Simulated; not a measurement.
# The vacancy V_Th in ThSiO4 (I4_1/amd) at charge −3, part 2 of 2

Aim: the structure, spin and electronic states of V_Th in ThSiO4 (I4_1/amd) with charge −3. The model is a cell of 96 host atoms with 1 Th taken out.

Plane-wave PAW DFT, PBEsol; relaxation and single points of a defect supercell at fixed charge in a uniform background.

So far: The structure; Relaxation, PBEsol.

**3. Single point**

Level of this step: plane-wave PAW DFT, PBEsol; single point of a supercell at fixed charge in a uniform background; PAW set soft_1.

The energy is taken again at one point at (¼, ¼, ¼), on the same structure. This run also reports how far each state near the gap is spread, and the spin density at the nuclei.

The sampling is now one point at (¼, ¼, ¼).

qm3_M1.semi/input.yaml reads:

```yaml
crystal:
  checkpoint: "../qm3_M1.relax.run"
  host: checkpoint
total_charge: -3
basis:
  ecutwfc: 420
  xc_grid: 2
hamiltonian:
  xc: pbesol
  pseudopotentials: { kind: paw, paw: { folder: soft_1 }, xc_functional: pbe }
kpoints:
  mp_grid: { grid: [1, 1, 1], shift: [0.25, 0.25, 0.25] }
magnetization:
  spin_polarized: true
  initial_magnetization: 1
  spin_locking: { lock_magnetization: hard }
scf:
  occupations: { method: fermi_dirac, width: 0.01 }
  max_iter: 60
output:
  forces: true
  charged_corrections:
    epsilon: [3.7, 3.7, 3.93]
    static_epsilon: [13.49, 13.49, 12.0]
    defect_position: [0.75, 0.75, 0.5]
  eigenvalues: true
  eigenstates: { localisation: true }
  populations: true
  efg: {}
  write_density: true
  write_potential: true
  volumetric_format: npy
checkpoint:
  read: "../qm3_M1.relax.run"
  write: "../qm3_M1.semi.run"
  compress: false
  write_wavefunctions: false
  write_every: 100000
```

Command:

```bash
> dft run input.yaml --threads 4 --pin off --max-ram 17899MiB --backend cpu --events-out ev --progress --plain --runs-dir out
```

Numbers of over 12 decimals in the logs are rounded to 6 here.

Log:

```text
[...]
crystal.checkpoint: the structure is that of <dir>, a `relax` run, at its step 8: its result, under pbesol at a charge of -3 e; 95 atoms read, 0 with a starting moment; crystal.structure_sha256 for this input is
Th: projections on atomic orbitals take those of the free atom [Xe 4f14 5d10] 5f0 6s2 6p6 6d2 7s2, of charge +0.00 (hamiltonian.pseudopotentials.projection_atoms); [...]
Th: output.efg is read without spin–orbit coupling, which moves field gradients at and beside such atoms by some per cent and up to a factor of two; PAW files take it under magnetization.noncollinear and magnetization.spin_orbit
[...]
Crystal: 95 atoms, lattice volume = 1281.617 Å³
Basis set: ecut = 420 eV, 25017 PW (Γ), exchange–correlation on 160×160×160 points (8 copies of the dense FFT grid, shifted against one another)
Bands: 411, of which v1, the nominal top of the filled ones, is band 316 counted from 1 (315 counted from 0)
Symmetry: 1 space group operations
[...]
k-points: 1
[...]
Starting moments: Σ|m| = 1 μB on 95 of 95 sites; this step starts from the density that it was given
[...]
SCF iter  17: F=-241886.185983 eV  HF=-241886.185983 eV  |F-HF|=4.66e-10  |Δ(HF+E_count)|=   1.51e-9  Δρ=3.90e-7 (↑1.97e-7 ↓3.90e-7)  dr2=4.73e-9  dr2_m=3.57e-10  M=1.000 μB ∫|m|=1.107 μB  ethr=1.51e-12  ⟨swp⟩=7.0  Hψ=4005  notcnv=0
SCF 1 converged in 17 iterations: F = -241886.185983 eV  dr2 = 4.73e-9
[...]
SCF converged after 17 iterations
Stability checked in part: among states of this total moment the steps that led to this state did not find it unstable. No probe was made; neither looks for a lower state of another moment (fixed_total_moment; see scf.lower_state_search)
Magnetization: 1.0000 μB (316.0000 up, 315.0000 down)
Absolute magnetization: 1.1095 μB (∫|ρ↑−ρ↓|, with the PAW one-centre terms)
[...]
Per-site moments (μB) at R_I (Å): [(-9.203538173728304e-5, 0.961670), (2.9976239273761248e-5, 0.967881), (-5.362850496251137e-6, 0.674723), [... 92 left out ...]
Free energy (F): -241886.185983 eV
[...]
Internal energy: -241886.175121 eV  (E = F + TS)
E sigma→0 (E₀):  -241886.180552 eV
Entropy (-TS):   -0.010862 eV (-0.114 meV/atom)
Fermi energy:    7.231971 (↑ 9.673591, ↓ 7.231970) eV
[...]
--- Forces (eV/Å), atoms counted from 1 ---
  atom   1  Th    -0.00100447     0.00050011     0.00049553
  atom   2  Th    -0.00481140     0.03715082    -0.01695938
  [... 12 atoms left out ...]
  atom  15  Si     0.00210607    -0.00239767     0.00462130
  [... 32 atoms left out ...]
  atom  48  O      0.01359809     0.02600978    -0.03799535
  [... 7 atoms left out ...]
  atom  56  O     -0.02361939    -0.01957120     0.03583963
  [... 22 atoms left out ...]
  atom  79  O      0.01762042     0.01240022    -0.01310666
  [... 1 atom left out ...]
  atom  81  O     -0.01513616    -0.02192402    -0.03358645
  atom  82  O      0.01022856     0.01696077     0.01182306
  [... 3 atoms left out ...]
  atom  86  Si     0.00105938     0.00090586    -0.00444145
  [... 1 atom left out ...]
  atom  88  O      0.02338931     0.01882123     0.03646073
  atom  89  O     -0.01736969    -0.01037878    -0.01227784
  [... 4 atoms left out ...]
  atom  94  O     -0.01212721    -0.01912584     0.01405378
  [... 1 atom left out ...]
  max |Σ_I F_I| component: 3.00e-5 eV/Å
--- PAW observables at the nuclei: V_zz in 10²¹ V/m², potentials from the cell's mean, atoms counted from 1 ---
  [... 28 lines on atoms farther from the defect left out ...]
  atom  15  Si V_zz =    +2.900489   η = 0.9581   by run symmetry: allowed
            electrostatic potential = -1361.790502 V   contact ρ = 12819.234455 e/Å³   contact ρ_s (e/Å³): all electrons -0.007323, valence -0.007078
  [... 64 lines on atoms farther from the defect left out ...]
  atom  48  O  V_zz =    +4.970457   η = 0.0397   by run symmetry: allowed
[...]
atom  56  O  V_zz =    +4.978948   η = 0.0341   by run symmetry: allowed
[...]
atom  79  O  V_zz =    -2.717394   η = 0.8514   by run symmetry: allowed
[...]
atom  81  O  V_zz =    +4.981417   η = 0.0337   by run symmetry: allowed
[...]
atom  82  O  V_zz =    -2.719051   η = 0.8506   by run symmetry: allowed
[...]
atom  86  Si V_zz =    +2.899923   η = 0.9586   by run symmetry: allowed
[...]
atom  88  O  V_zz =    +4.975160   η = 0.0376   by run symmetry: allowed
[...]
atom  89  O  V_zz =    -2.714343   η = 0.8573   by run symmetry: allowed
[...]
atom  94  O  V_zz =    -2.717654   η = 0.8536   by run symmetry: allowed
[...]
F Makov-Payne    = n/a  (the rows are of the electrons' constant alone; dft place-levels tells what screens the charge)
[...]
--- Band table (eV) ---
[...]
--- Löwdin populations: 95 sites ---
  site symbol       q [e]    m [muB]
     0     Th     10.8692    -0.0004
     1     Th     10.8801    -0.0002
  [... 12 atoms left out ...]
    14     Si      2.4294    -0.0030
  [... 32 atoms left out ...]
    47      O      6.6090     0.0453
  [... 7 atoms left out ...]
    55      O      6.6092     0.0447
  [... 22 atoms left out ...]
    78      O      6.6093     0.1068
  [... 1 atom left out ...]
    80      O      6.6093     0.0447
    81      O      6.6093     0.1069
  [... 3 atoms left out ...]
    85     Si      2.4294    -0.0030
  [... 1 atom left out ...]
    87      O      6.6091     0.0451
    88      O      6.6093     0.1066
  [... 4 atoms left out ...]
    93      O      6.6091     0.1069
  [... 1 atom left out ...]
  spilling = 0.007549 (of n_electrons = 631.000000)
```

Run time: 2.5 min. Hardware: 4 threads of Arm Neoverse V2, shared host; peak memory 5 GiB; 9.8 min of CPU time.

Under PBEsol at one point at (¼, ¼, ¼) the largest force component on this structure is 0.04 eV/Å.

States next to the filling edge at the first k-point, on the run's own zero (eigenstates.tsv). The participation number counts the atoms that a state is spread over, of 95; bands count from 0.

| spin | band | energy (eV) | occupation | participation | largest share on | share |
| --- | --- | --- | --- | --- | --- | --- |
| down | 309 | 6.991 | 1.00 | 22.7 | O89 | 0.09 |
| down | 310 | 7.029 | 1.00 | 21.1 | O81 | 0.10 |
| down | 311 | 7.076 | 1.00 | 23.2 | O56 | 0.07 |
| down | 312 | 7.193 | 0.98 | 9.7 | O88 | 0.16 |
| down | 313 | 7.205 | 0.93 | 15.5 | O82 | 0.11 |
| down | 314 | 7.208 | 0.92 | 10.3 | O48 | 0.15 |
| down | 315 | 7.248 | 0.17 | 17.4 | O82 | 0.10 |
| down | 316 | 12.230 | 0.00 | 15.1 | Th25 | 0.13 |
| down | 317 | 12.250 | 0.00 | 14.3 | Th2 | 0.12 |
| down | 318 | 12.250 | 0.00 | 14.2 | Th73 | 0.12 |
| down | 319 | 12.268 | 0.00 | 21.1 | Th1 | 0.09 |
| up | 310 | 7.004 | 1.00 | 23.0 | O81 | 0.09 |
| up | 311 | 7.037 | 1.00 | 25.3 | O82 | 0.08 |
| up | 312 | 7.037 | 1.00 | 27.6 | O79 | 0.07 |
| up | 313 | 7.083 | 1.00 | 23.2 | O79 | 0.08 |
| up | 314 | 7.105 | 1.00 | 9.6 | O81 | 0.16 |
| up | 315 | 7.117 | 1.00 | 10.0 | O56 | 0.16 |
| up | 316 | 12.230 | 0.00 | 15.1 | Th25 | 0.13 |
| up | 317 | 12.250 | 0.00 | 14.5 | Th2 | 0.12 |
| up | 318 | 12.250 | 0.00 | 14.4 | Th61 | 0.12 |
| up | 319 | 12.267 | 0.00 | 21.1 | Th1 | 0.09 |
| up | 320 | 12.291 | 0.00 | 18.0 | Th1 | 0.11 |

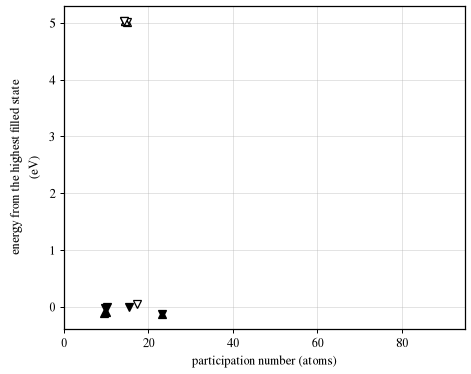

States next to the filling edge at the first k-point: energy against spread. Filled marks are occupied, open marks empty; triangles up and down are the spins.

Löwdin populations of the atoms near the centre, and their excess over far atoms of the same element, which can also hold differences between inequivalent host sites (the log counts sites from 0):

```
atom  distance from the centre (Å)  electrons  excess
 O94                          2.48      6.609  -0.026
 O89                          2.48      6.609  -0.026
 O82                          2.48      6.609  -0.026
 O79                          2.48      6.609  -0.026
 O48                          2.66      6.609  -0.026
 O81                          2.67      6.609  -0.026
 O88                          2.67      6.609  -0.026
 O56                          2.68      6.609  -0.026
```

The largest moments in the atoms' spheres: O82 0.08, O94 0.08, O79 0.08, O89 0.08, O59 0.04, O70 0.04 μB.

Isotropic hyperfine couplings from the contact spin densities (Fermi contact term with core polarisation, no dipolar part), the largest:

```
atom  isotope  distance from the centre (Å)  contact spin density (e/Å³)  A (MHz)
Th49    229Th                          7.13                       -0.364     -7.8
Th25    229Th                          7.13                       -0.364     -7.8
Si64     29Si                          3.96                      -0.0512      6.7
Si76     29Si                          3.97                      -0.0512      6.7
Si28     29Si                          3.97                      -0.0511      6.7
Si87     29Si                          3.97                      -0.0511      6.7
 O48      17O                          2.66                       0.0636     -5.7
 O88      17O                          2.67                       0.0635     -5.7
 O56      17O                          2.68                       0.0633     -5.7
 O81      17O                          2.67                       0.0633     -5.7
```

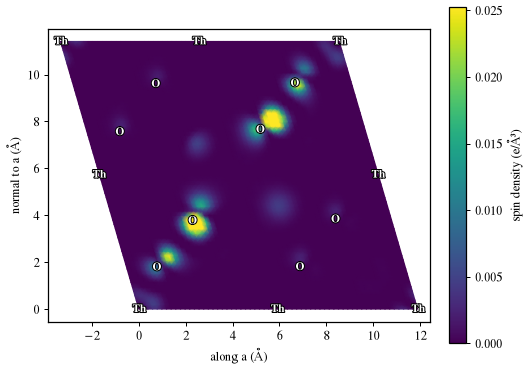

Spin density in the ac plane at fractional y = 0.750, through the centre, with atoms of Th and O within 0.45 Å of it.

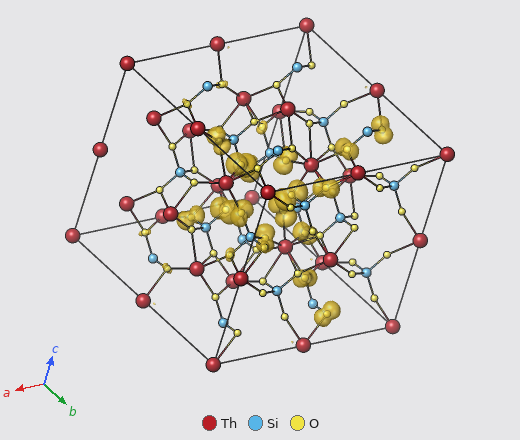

Surface of spin density = 0.0071 e/Å³, which holds about 70 % of the integral of its size. Bonds to atoms that aren't drawn are left out.

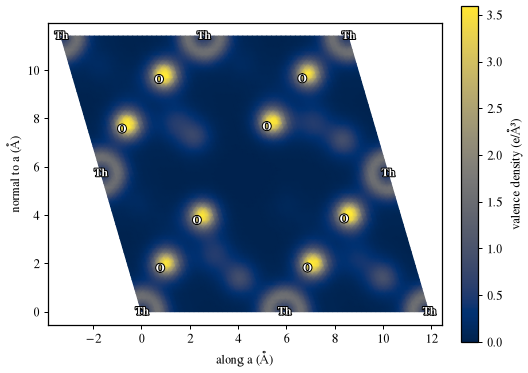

Valence density in the ac plane at fractional y = 0.750, through the centre, with atoms of Th and O within 0.45 Å of it. It is the smooth field of the valence electrons, not physical close to the nuclei.

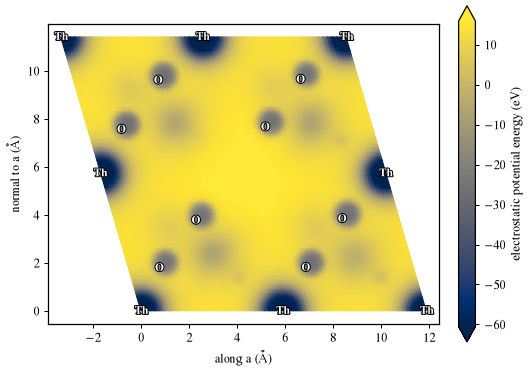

Electrostatic potential energy in the ac plane at fractional y = 0.750, through the centre, with atoms of Th and O within 0.45 Å of it. With pseudopotentials it is smooth inside the atoms' cores, unlike the true potential.

From the caveats of place-levels on the PBEsol run of this state at one point at (¼, ¼, ¼), each cut to its opening words:

- charge −3 (1 μB): how wide its charge is, is not read beside other atoms or cores, and a band state would take no correction
- charge −3 (1 μB): its alignment with the host at atomic sites is doubtful: the mean over the far sites moves by -0.1996 eV from their farther parts to their nearer, more than [...]
- charge −3 (1 μB): its displacements don't fall off away from the defect: farther atoms stand 0.027 Å off the host's places

**4. Results**

```json
{"charge": "−3", "total moment": "1.00 μB, locked in the input", "energy gained in the first finished relaxation of this state as set up": "5.65 eV, from the randomly displaced start", "largest displacement from the ideal sites": "0.22 Å", "atoms nearest to the centre": "O 2.48, O 2.48, O 2.48, O 2.48, O 2.66, O 2.67, O 2.67, O 2.68 Å", "correction by place-levels, image charge and alignment (PBEsol)": "2.63 eV", "states at the filling edge": "filled in part", "largest moment in an atom's sphere": "0.08 μB on O82, 2.5 Å from the centre; 3 others come within a tenth of that"}
```

What this shows: At charge −3 the cell relaxes by 5.65 eV from its start (a figure that depends in part on that start) in its first finished relaxation; after the last one (PBEsol) atoms stand up to 0.22 Å from the ideal sites. place-levels (PBEsol) holds charge −3 at 1 μB, and puts (−2/−3) at 0.64 eV and (−3/−4) at 0.90 eV above the valence top, with a gap of 4.99 eV. The energy fell by 5.652 eV from the randomly displaced start; against the sites as typed, O88 ends farthest off, by 0.22 Å, once the mean shift is taken out. Under PBEsol at one point at (¼, ¼, ¼), some levels at the filling edge are filled in part, under a smearing of 0.01 eV. Limits: one k-point off the zone centre stands for the whole zone; PBEsol makes the gap too small and tends to spread out bound carriers; spin–orbit coupling, which can matter with heavy atoms, is left out.

[Logs are printed without paths, hosts, clocks, repeated set-up lines and the standing remarks that a program may print on its own settings, such as how far it seeks lower states.]

[Hosts, paths, dates, database ids (printed as entryN), source tags and the programs' standing remarks are cut or masked in the printed files.]

[A defect's name tells the site on which it was built; relaxed atoms can leave that site.]

[For some hosts the program warned that the k-mesh of the response run may be too coarse for force constants and the static dielectric constant; such warnings are not shown here.]
